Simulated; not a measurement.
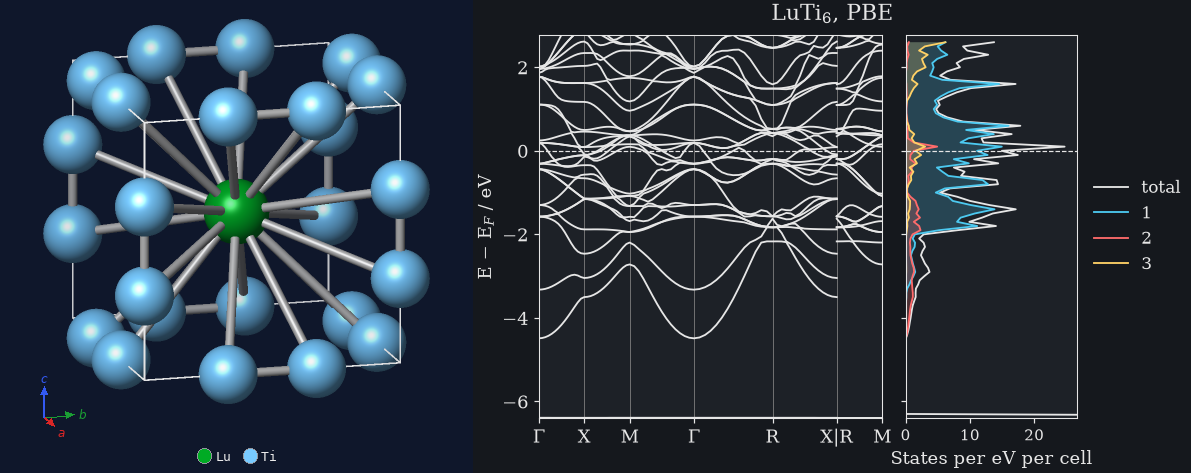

Band structure and density of states, beside the structure. Energies are counted from the Fermi level. The partial curves are projected on Löwdin-orthogonalised atomic shells.

System: LuTi₆, space group Pm-3m, 7 atoms in the cell.

Computed with an electronic-structure code: DFT PBE, scalar-relativistic, plane waves, PAW, no spin polarisation, 8×8×8 k mesh, 420 eV cutoff.

Assign each number in the legend. The candidates: Lu 5d, Ti 3d, Ti 4s.

1 is Ti 3d; 2 is Ti 4s; 3 is Lu 5d.

Is there a gap at the Fermi level?

A metal: bands cross the Fermi level along this path.

The structure is an invented one, so it need not be a known or stable phase. Spin-orbit coupling is left out, which matters for Lu. The run has no spin polarisation, and a density of states this high at the Fermi level may favour a magnetic state.

The PBE single point behind this (7 atoms in its input) took 2.8 min (wall time) on one thread of Arm Neoverse V2, with a peak memory of 0.85 GiB. The host was shared, so the time is rough. The program was a development build.
